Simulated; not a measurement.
# C₂H₁₀BN₃: a spread of methods and bases

Aim: run C₂H₁₀BN₃ under a spread of inputs, and see what each costs and gives.

The runs use an electronic-structure code, Gaussian basis; the settings change from run to run.

## Step 1: The geometry

An earlier PBE0-D4 in a triple-zeta def2 set relaxation fixed the geometry.

SMILES `CN(C)B(N)N`, 16 atoms, charge 0, spin multiplicity 1.

Atoms are counted from 1 here; the program's logs count them from 0.

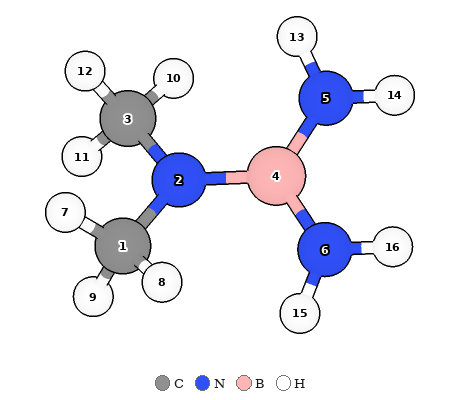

The geometry (carbon grey, nitrogen blue, boron pink, hydrogen white); atoms are numbered from 1 in the order of the file.

## Step 2: B2PLYP/pcseg-2

Options: multiplicity 3.

The input, in.yaml:

```yaml
crystal:
  periodic: [false, false, false]
  atoms:
    - {symbol: C, position_ang: [-0.105930, -0.863635, 1.529637]}
    - {symbol: N, position_ang: [0.300599, -0.270627, 0.286655]}
    - {symbol: C, position_ang: [1.672738, -0.531874, -0.046053]}
    - {symbol: B, position_ang: [-0.573404, 0.505909, -0.536069]}
    - {symbol: N, position_ang: [-0.199853, 0.837982, -1.875762]}
    - {symbol: N, position_ang: [-1.831255, 0.958614, -0.028691]}
    - {symbol: H, position_ang: [0.165677, -1.927574, 1.563339]}
    - {symbol: H, position_ang: [-1.187827, -0.805716, 1.649977]}
    - {symbol: H, position_ang: [0.367974, -0.382390, 2.398337]}
    - {symbol: H, position_ang: [1.990138, 0.083088, -0.888308]}
    - {symbol: H, position_ang: [2.333587, -0.289294, 0.797419]}
    - {symbol: H, position_ang: [1.848279, -1.588041, -0.299765]}
    - {symbol: H, position_ang: [0.466907, 0.303577, -2.400474]}
    - {symbol: H, position_ang: [-0.778585, 1.417654, -2.454798]}
    - {symbol: H, position_ang: [-2.013969, 1.063072, 0.951707]}
    - {symbol: H, position_ang: [-2.477877, 1.466756, -0.603047]}
basis:
  gaussian: {orbitals: pcseg-2}
magnetization: {spin_polarized: true, initial_magnetization: 2}
hamiltonian: {xc: {name: B2PLYP}}
```

Command:

```sh
$ dft run in.yaml --threads 4 --pin off --events-out ev --progress --plain --max-ram 11315MiB
```

Standard output, shortened:

```text
Functional definition: B2PLYP
  name "B2PLYP"
  cite "Grimme, J. Chem. Phys. 124, 034108 (2006) doi:10.1063/1.2148954"
  cite "Becke, Phys. Rev. A 38, 3098 (1988) doi:10.1103/PhysRevA.38.3098"
  cite "Lee, Yang & Parr, Phys. Rev. B 37, 785 (1988) doi:10.1103/PhysRevB.37.785"
[...]
1874 factors; integrals over basis functions are off by at most 1.2e-3 eV
[...]
a density is far from that of the atoms, so the factors are made again for it
1911 factors; integrals over basis functions are off by at most 1.2e-3 eV
[...]
mean field -7368.02467729 eV, -270.7699126638 hartree, gradient 6.1e-6 eV, S^2 2.010693; 9 other end points of the search recorded, 0 dependent functions left out
6 core orbitals not correlated: weight in the atoms' cores, before any rotation towards them, 1.000 or more for the frozen orbitals, at most 0.000 for the correlated occupied ones
reference -7368.02487767 eV, -270.7699200279 hartree; 19, 17 occupied and 295, 297 virtual orbitals, 1911 factors
second order -35.22405020 eV of doubles, -0.00000000 eV of singles
Total energy: -7377.53537123 eV, -271.1194242196 hartree
```

Run time: 98 s. Hardware: 4 threads of Arm Neoverse V1, shared host; peak memory 1.4 GiB.

⟨S²⟩ 2.011.

## Step 3: wB97X/cc-pVDZ

Options: atoms shaken by 0.08 Å, a point charge of 2.00 e beside it, relativity set to none, high accuracy.

The input, in.yaml:

```yaml
crystal:
  periodic: [false, false, false]
  atoms:
    - {symbol: C, position_ang: [-0.092062, -0.858886, 1.456925]}
    - {symbol: N, position_ang: [0.227092, -0.423236, 0.353767]}
    - {symbol: C, position_ang: [1.673256, -0.663660, -0.091191]}
    - {symbol: B, position_ang: [-0.569870, 0.528370, -0.575934]}
    - {symbol: N, position_ang: [-0.153255, 0.863009, -1.948933]}
    - {symbol: N, position_ang: [-1.733273, 0.879132, -0.060332]}
    - {symbol: H, position_ang: [0.196324, -2.082429, 1.424134]}
    - {symbol: H, position_ang: [-1.112347, -0.896464, 1.592106]}
    - {symbol: H, position_ang: [0.374282, -0.344486, 2.365438]}
    - {symbol: H, position_ang: [1.982847, -0.060960, -0.880029]}
    - {symbol: H, position_ang: [2.384510, -0.236557, 0.854718]}
    - {symbol: H, position_ang: [1.831815, -1.540478, -0.474933]}
    - {symbol: H, position_ang: [0.456787, 0.267331, -2.481941]}
    - {symbol: H, position_ang: [-0.822808, 1.491840, -2.445801]}
    - {symbol: H, position_ang: [-1.991506, 1.100658, 1.029240]}
    - {symbol: H, position_ang: [-2.349176, 1.530286, -0.585585]}
basis:
  gaussian: {orbitals: cc-pVDZ, point_charges: [{charge: 2.00, position_ang: [6.839, 0.986, 0.532]}]}
hamiltonian: {xc: {name: wB97X}, pseudopotentials: {relativity: none}}
accuracy: high
output: {forces: true}
```

Same command.

Standard output, shortened:

```text
Functional definition: wB97X
  name "wB97X"
  cite "Chai & Head-Gordon, J. Chem. Phys. 128, 084106 (2008) doi:10.1063/1.2834918"
  cite "Becke, J. Chem. Phys. 107, 8554 (1997) doi:10.1063/1.475007"
[...]
  # The coefficients of nought are those of the uniform gas.
[...]
      + exact_x_lr(omega)
[...]
      + integral(e_c_pw_opposite_spin*poly(b97_u_opposite, 1, cos1, cos2, cos3, cos4))
3372 factors; integrals over basis functions are off by at most 7.8e-9 eV
514 factors; integrals over basis functions are off by at most 2.2e-9 eV
[...]
mean field -7381.35445271 eV, -271.2597728754 hartree, gradient 4.7e-8 eV, S^2 0.000000; 0 other end points of the search recorded, 0 dependent functions left out
[...]
reference -7381.35444922 eV, -271.2597727470 hartree; 24, 24 occupied and 110, 110 virtual orbitals, 3372 factors
Total energy: -7381.35444922 eV, -271.2597727470 hartree
[...]
Atom 6 at     0.196324    -2.082429     1.424134 Å, force    -0.550053     2.464599     1.252999 eV/Å
Atom 7 at    -1.112347    -0.896464     1.592106 Å, force    -2.973261     0.082418     0.642627 eV/Å
Atom 8 at     0.374282    -0.344486     2.365438 Å, force    -0.104771    -0.645063    -0.116166 eV/Å
Atom 9 at     1.982847    -0.060960    -0.880029 Å, force     0.040258     2.164659    -1.846973 eV/Å
Atom 10 at     2.384510    -0.236557     0.854718 Å, force    -1.273688    -1.788962    -2.104208 eV/Å
Atom 11 at     1.831815    -1.540478    -0.474933 Å, force     1.208100    -6.616420    -1.212520 eV/Å
Atom 12 at     0.456787     0.267331    -2.481941 Å, force    -0.233282    -0.006450    -0.417025 eV/Å
Atom 13 at    -0.822808     1.491840    -2.445801 Å, force     1.156762    -1.085301     0.139648 eV/Å
Atom 14 at    -1.991506     1.100658     1.029240 Å, force     1.339654    -1.195864    -3.759461 eV/Å
Atom 15 at    -2.349176     1.530286    -0.585585 Å, force     0.511888    -0.805436     0.307236 eV/Å
Dipole moment:    -0.637139     0.307276    -0.322567 e Å
```

Run time: 20 s. Hardware: 4 threads of Arm Neoverse V1, shared host; peak memory 1 GiB.

Largest force 17.274 eV/Å, dipole 3.73 D.

## Step 4: revPBE/aug-cc-pVDZ

This run has unrestricted orbitals, atoms shaken by 0.03 Å, high accuracy.

The input, in.yaml:

```yaml
crystal:
  periodic: [false, false, false]
  atoms:
    - {symbol: C, position_ang: [-0.060992, -0.872769, 1.531428]}
    - {symbol: N, position_ang: [0.337836, -0.319456, 0.273217]}
    - {symbol: C, position_ang: [1.631764, -0.517034, -0.113970]}
    - {symbol: B, position_ang: [-0.597853, 0.485089, -0.557612]}
    - {symbol: N, position_ang: [-0.223509, 0.820140, -1.847298]}
    - {symbol: N, position_ang: [-1.795215, 0.941977, -0.010928]}
    - {symbol: H, position_ang: [0.122521, -1.926247, 1.585559]}
    - {symbol: H, position_ang: [-1.190087, -0.768125, 1.646452]}
    - {symbol: H, position_ang: [0.350488, -0.391396, 2.428080]}
    - {symbol: H, position_ang: [2.032119, 0.093980, -0.911896]}
    - {symbol: H, position_ang: [2.356928, -0.354403, 0.794785]}
    - {symbol: H, position_ang: [1.897911, -1.620513, -0.385013]}
    - {symbol: H, position_ang: [0.459640, 0.369650, -2.376463]}
    - {symbol: H, position_ang: [-0.766254, 1.437947, -2.468879]}
    - {symbol: H, position_ang: [-2.047741, 1.026690, 0.975115]}
    - {symbol: H, position_ang: [-2.457660, 1.470427, -0.619838]}
basis:
  gaussian: {orbitals: aug-cc-pVDZ}
magnetization: {spin_polarized: true, initial_magnetization: 0}
hamiltonian: {xc: {name: revPBE}}
accuracy: high
```

The command is unchanged.

Standard output:

```text
Functional definition: revPBE
  name "revPBE"
  cite "Zhang & Yang, Phys. Rev. Lett. 80, 890 (1998) doi:10.1103/PhysRevLett.80.890"
  cite "Perdew, Burke & Ernzerhof, Phys. Rev. Lett. 77, 3865 (1996) doi:10.1103/PhysRevLett.77.3865"
  parameter kappa = 1.245
  parameter beta = 0.06672455060314922
  exchange = pbe_x(kappa = kappa, mu = beta*pi^2/3)
  correlation = pbe_c(beta = beta)
4531 factors; integrals over basis functions are off by at most 3.3e-9 eV
mean field evaluation 1: about -7355.7732 eV, gradient 8.0e1 eV
mean field evaluation 2: about -7169.7485 eV, gradient 1.8e2 eV
mean field evaluation 4: about -7382.7128 eV, gradient 2.1e1 eV
mean field evaluation 8: about -7384.4665 eV, gradient 4.4e-1 eV
mean field evaluation 16: about -7384.4534 eV, gradient 2.3e-4 eV
mean field -7384.45337292 eV, -271.3736560927 hartree, gradient 4.6e-8 eV, S^2 0.000000; 0 other end points of the search recorded, 0 dependent functions left out
reference -7384.45338334 eV, -271.3736564756 hartree; 24, 24 occupied and 204, 204 virtual orbitals, 4531 factors
Total energy: -7384.45338334 eV, -271.3736564756 hartree
```

Run time: 19 s. Hardware: 4 threads of Arm Neoverse V1, shared host; peak memory 1.8 GiB.

⟨S²⟩ 0.000.

## Step 5: PBE-QIDH/def2-TZVPP

This run has charge -1, multiplicity 2, finite nuclei, a point charge of 0.50 e beside it, the search for lower states set to light.

The input, in.yaml:

```yaml
crystal:
  periodic: [false, false, false]
  atoms:
    - {symbol: C, position_ang: [-0.105930, -0.863635, 1.529637]}
    - {symbol: N, position_ang: [0.300599, -0.270627, 0.286655]}
    - {symbol: C, position_ang: [1.672738, -0.531874, -0.046053]}
    - {symbol: B, position_ang: [-0.573404, 0.505909, -0.536069]}
    - {symbol: N, position_ang: [-0.199853, 0.837982, -1.875762]}
    - {symbol: N, position_ang: [-1.831255, 0.958614, -0.028691]}
    - {symbol: H, position_ang: [0.165677, -1.927574, 1.563339]}
    - {symbol: H, position_ang: [-1.187827, -0.805716, 1.649977]}
    - {symbol: H, position_ang: [0.367974, -0.382390, 2.398337]}
    - {symbol: H, position_ang: [1.990138, 0.083088, -0.888308]}
    - {symbol: H, position_ang: [2.333587, -0.289294, 0.797419]}
    - {symbol: H, position_ang: [1.848279, -1.588041, -0.299765]}
    - {symbol: H, position_ang: [0.466907, 0.303577, -2.400474]}
    - {symbol: H, position_ang: [-0.778585, 1.417654, -2.454798]}
    - {symbol: H, position_ang: [-2.013969, 1.063072, 0.951707]}
    - {symbol: H, position_ang: [-2.477877, 1.466756, -0.603047]}
basis:
  gaussian: {orbitals: def2-TZVPP, nuclear_model: gaussian, point_charges: [{charge: 0.50, position_ang: [7.293, 0.310, 0.042]}]}
total_charge: -1
magnetization: {spin_polarized: true, initial_magnetization: 1}
hamiltonian: {xc: {name: PBE-QIDH}}
scf: {lower_state_search: light}
```

Same command.

Standard output, shortened:

```text
Functional definition: PBE-QIDH
  name "PBE-QIDH"
  cite "Brémond, Sancho-García, Pérez-Jiménez & Adamo, J. Chem. Phys. 141, 031101 (2014) doi:10.1063/1.4890314"
  cite "Perdew, Burke & Ernzerhof, Phys. Rev. Lett. 77, 3865 (1996) doi:10.1103/PhysRevLett.77.3865"
[...]
1915 factors; integrals over basis functions are off by at most 1.1e-3 eV
[...]
a density is far from that of the atoms, so the factors are made again for it
1967 factors; integrals over basis functions are off by at most 1.1e-3 eV
[...]
mean field -7366.80088134 eV, -270.7249389922 hartree, gradient 3.4e-6 eV, S^2 0.751091; 7 other end points of the search recorded, 0 dependent functions left out
6 core orbitals not correlated: weight in the atoms' cores, before any rotation towards them, 1.000 or more for the frozen orbitals, at most 0.000 for the correlated occupied ones
reference -7366.80089848 eV, -270.7249396220 hartree; 19, 18 occupied and 301, 302 virtual orbitals, 1967 factors
second order -34.35369882 eV of doubles, -0.00000000 eV of singles
Total energy: -7378.25213142 eV, -271.1457646706 hartree
```

Run time: 81 s. Hardware: 4 threads of Arm Neoverse V1, shared host; peak memory 1.4 GiB.

⟨S²⟩ 0.751.

## Step 6: SVWN5/6-31G

Set apart from the defaults: atoms shaken by 0.15 Å, the search for lower states set to light.

The input, in.yaml:

```yaml
crystal:
  periodic: [false, false, false]
  atoms:
    - {symbol: C, position_ang: [-0.252076, -0.992379, 1.423572]}
    - {symbol: N, position_ang: [0.432148, -0.190395, 0.429649]}
    - {symbol: C, position_ang: [1.809090, -0.619536, -0.168008]}
    - {symbol: B, position_ang: [-0.566242, 0.518400, -0.553106]}
    - {symbol: N, position_ang: [-0.192671, 0.743665, -2.010768]}
    - {symbol: N, position_ang: [-1.674087, 0.697471, -0.096185]}
    - {symbol: H, position_ang: [0.383449, -1.952631, 1.629777]}
    - {symbol: H, position_ang: [-0.959623, -0.650920, 1.762583]}
    - {symbol: H, position_ang: [0.323461, -0.423983, 2.404510]}
    - {symbol: H, position_ang: [2.055404, 0.109812, -1.201087]}
    - {symbol: H, position_ang: [2.376693, -0.192483, 0.531336]}
    - {symbol: H, position_ang: [1.735795, -1.517502, -0.322612]}
    - {symbol: H, position_ang: [0.718187, 0.495556, -2.485754]}
    - {symbol: H, position_ang: [-0.645218, 1.671118, -2.345970]}
    - {symbol: H, position_ang: [-1.722210, 1.151905, 1.018773]}
    - {symbol: H, position_ang: [-2.188430, 1.500955, -0.828625]}
basis:
  gaussian: {orbitals: 6-31G}
hamiltonian: {xc: {name: SVWN5}}
scf: {lower_state_search: light}
```

Launched as before.

Standard output:

```text
Functional definition: SVWN5
  name "SVWN5"
  cite "Dirac, Proc. Camb. Phil. Soc. 26, 376 (1930) doi:10.1017/S0305004100016108"
  cite "Slater, Phys. Rev. 81, 385 (1951) doi:10.1103/PhysRev.81.385"
  cite "Vosko, Wilk & Nusair, Can. J. Phys. 58, 1200 (1980) doi:10.1139/p80-159"
  exchange = slater_x
  correlation = vwn5_c
1096 factors; integrals over basis functions are off by at most 1.8e-4 eV
mean field evaluation 1: about -7288.0543 eV, gradient 9.8e1 eV
mean field evaluation 2: about -7226.1734 eV, gradient 1.7e2 eV
mean field evaluation 4: about -7309.6765 eV, gradient 1.8e1 eV
mean field evaluation 8: about -7310.3233 eV, gradient 3.7e-1 eV
mean field evaluation 16: about -7310.2969 eV, gradient 4.6e-4 eV
mean field -7310.29693434 eV, -268.6484572398 hartree, gradient 6.1e-5 eV, S^2 0.000000; 0 other end points of the search recorded, 0 dependent functions left out
reference -7310.29695974 eV, -268.6484581733 hartree; 24, 24 occupied and 50, 50 virtual orbitals, 1096 factors
Total energy: -7310.29695974 eV, -268.6484581733 hartree
```

It took 0.65 s on 4 threads of Arm Neoverse V1, shared host; peak memory 0.71 GiB.

(Continued in part 2 of 2.)
